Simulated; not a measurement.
# How NMR lines of Li₂VSiO₅ move with temperature

Li₂VSiO₅, tetragonal, space group P4/nmm (No. 129). Its V ions each carry a spin of 1/2, and some of their spin density reaches the other nuclei. That density was computed with PBEsol (U = 3.25 eV on V), relaxed atoms and all moments parallel, and scaled down to the polarisation that a field gives above the ordering temperature, as S(S + 1)/(T − θ), with θ set to zero, which leaves the size of the shifts rough.

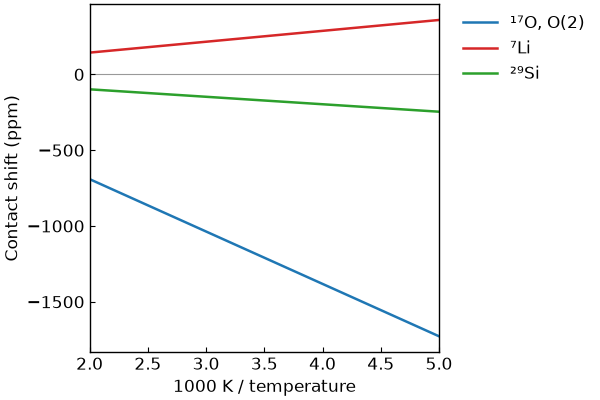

Of the nuclei drawn, O(2) shifts most, from −1570 ppm at 220 K to −720 ppm at 480 K. Against 1/T the curves are straight lines through the origin, as θ = 0 makes them obey Curie's law; couplings between the moments would shift them. Where the shift is negative, as on O(2) and Si, the spin density at the nucleus points against the moments. A line that moves so with temperature is how one tells a paramagnetic shift from an ordinary chemical shift, which hardly moves. Orbital shifts and those from an anisotropic g aren't included. The moment is taken as spin alone, though V in this state can carry an orbital part.

Cost of the run (SCF and fields at the nuclei, PBEsol+U, spin-polarised, Li2VSiO5, 18 atoms, k-mesh 4×4×5, cutoff 420 eV): 22 s of wall time on 4 threads of Arm Neoverse V1, shared host.
